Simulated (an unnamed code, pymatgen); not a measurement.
# Which functional gets the lattice constants of Li₂CO₃ right?

Li₂CO₃, monoclinic, space group C2/c (No. 15), with a = 8.359 Å, b = 4.974 Å, c = 6.194 Å and β = 114.8°, as measured (doi:10.1016/S0022-3697(97)00209-6). The cell and the atoms were relaxed at zero pressure with four functionals in the unnamed code.

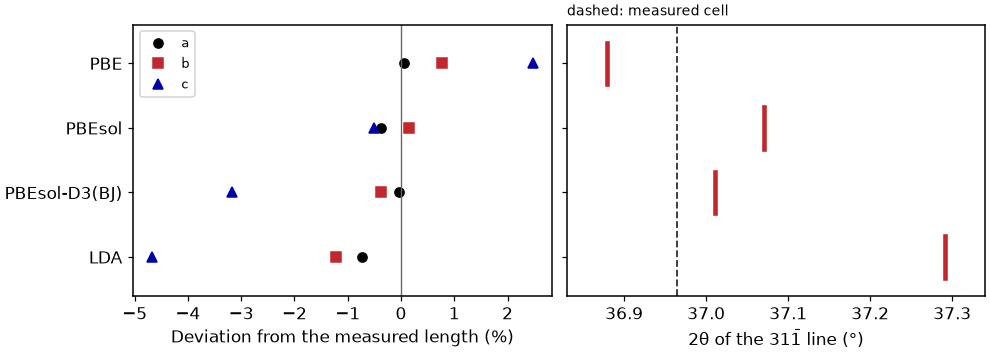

PBEsol comes closest to the measured volume (−0.4 %); LDA gives the smallest cell (−7.5 %) and PBE the largest (+3.9 %). LDA, PBEsol and PBE follow in their usual order: LDA binds most strongly, PBE least. The dispersion correction in PBEsol-D3(BJ) makes the cell's volume 3.9 % smaller than with PBEsol alone, most of all along c. In a powder pattern that matters: with Cu Kα₁ radiation (1.5406 Å) the (311̄) line stands at 36.97° for the measured cell and between 36.88° and 37.29° for the computed ones. The computed cells leave out thermal expansion and zero-point motion, which usually make a real cell slightly larger; the temperature of the measurement isn't recorded.

| functional | a (Å) | b (Å) | c (Å) | volume (%) |
| --- | --- | --- | --- | --- |
| measured | 8.359 | 4.974 | 6.194 |  |
| LDA | 8.298 | 4.913 | 5.905 | −7.5 |
| PBEsol-D3(BJ) | 8.356 | 4.955 | 5.997 | −4.3 |
| PBEsol | 8.328 | 4.981 | 6.163 | −0.4 |
| PBE | 8.364 | 5.012 | 6.347 | +3.9 |

What the underlying runs cost (Li2CO3), all on 4 threads of Arm Neoverse V1, shared host:

| program | run | level | atoms | k-mesh | cutoff | wall time |
| --- | --- | --- | --- | --- | --- | --- |
| pymatgen | X-ray powder pattern | – | – | – | – | 2.2 s |
| unnamed code | cell relaxation | PBEsol | 12 | 7×7×5 | 420 eV | 37 s |
| unnamed code | cell relaxation | PBEsol-D3(BJ) | 12 | 7×7×5 | 420 eV | 76 s |
| unnamed code | cell relaxation | LDA | 12 | 7×7×5 | 420 eV | 83 s |
| unnamed code | cell relaxation | PBE | 12 | 7×7×5 | 420 eV | 68 s |
